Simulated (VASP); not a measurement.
# How the atoms sit in Sr₂MoO₄

Sr₂MoO₄ in the tetragonal space group I4/mmm; a = 3.922 Å and c = 12.810 Å. This is the relaxed structure, by rev-vdW-DF2 in VASP.

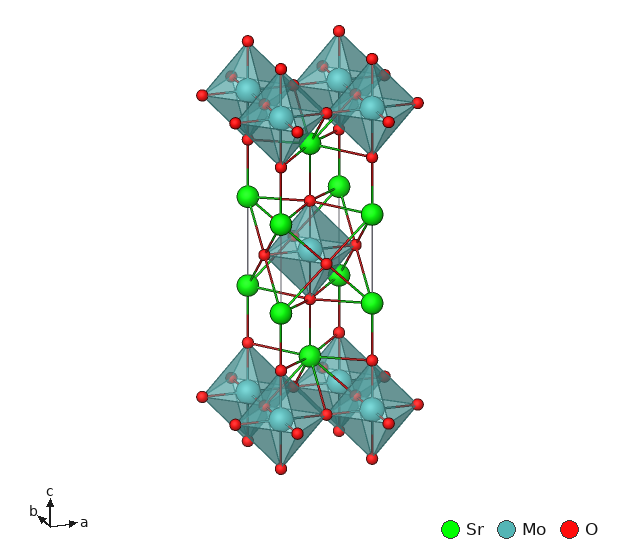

The Mo atoms sit inside the shaded polyhedra. The frame is the conventional cell. Atoms beyond the cell are drawn where they complete the neighbours of those inside.

Each Sr has nine O neighbours, one at 2.43 Å and eight at 2.72–2.78 Å. Each Mo has six O neighbours, four at 1.96 Å and two at 2.09 Å, at the corners of a distorted octahedron. The MoO₆ octahedra share corners with one another. Taken together, the bonds run through the whole crystal in three dimensions.

With 2 formula units in a cell of 197.1 Å³ the density is 5.65 g/cm³.

Measured cost: 5.9 min on 8 MPI ranks of AMD EPYC 7R43 (Zen 3), shared host (VASP, cell relaxation, rev-vdW-DF2, Sr2MoO4, 7 atoms, k-mesh 5×5×5, cutoff 560 eV).
